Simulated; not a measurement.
# Relaxation around C on the S site in MgSc₂S₄

C on the S site in MgSc₂S₄, a crystal with space group Fd3̄m: neutral, in a supercell of 56 atoms. The atoms were relaxed with PBEsol.

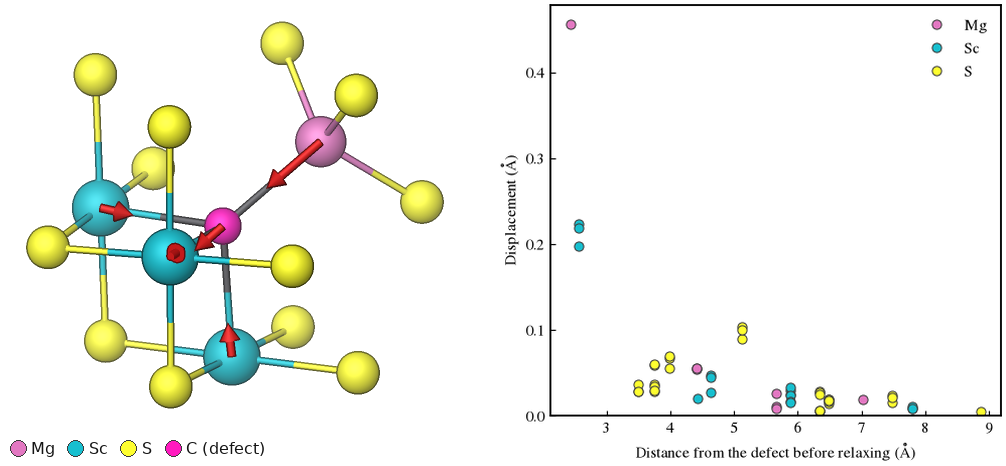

Left: the surroundings of the defect before relaxing, with arrows 3 times as long as the displacements. Right: how far each other atom moves.

The nearest neighbours of the C atom are one Mg and three Sc. Their distance from it shrinks from 2.53 to 2.23 Å on average. C itself leaves the site's centre by 0.24 Å. The largest displacement of another atom is 0.46 Å; beyond 5.3 Å, half the shortest distance between a defect and its periodic image, no atom moves by more than 0.04 Å.

Measured cost: 1.7 min on 4 threads of Intel Xeon 6975P-C (Granite Rapids), shared host (relaxation of atoms, PBEsol, Mg8Sc16CS31, 56 atoms, k-mesh 1×1×1, cutoff 420 eV).
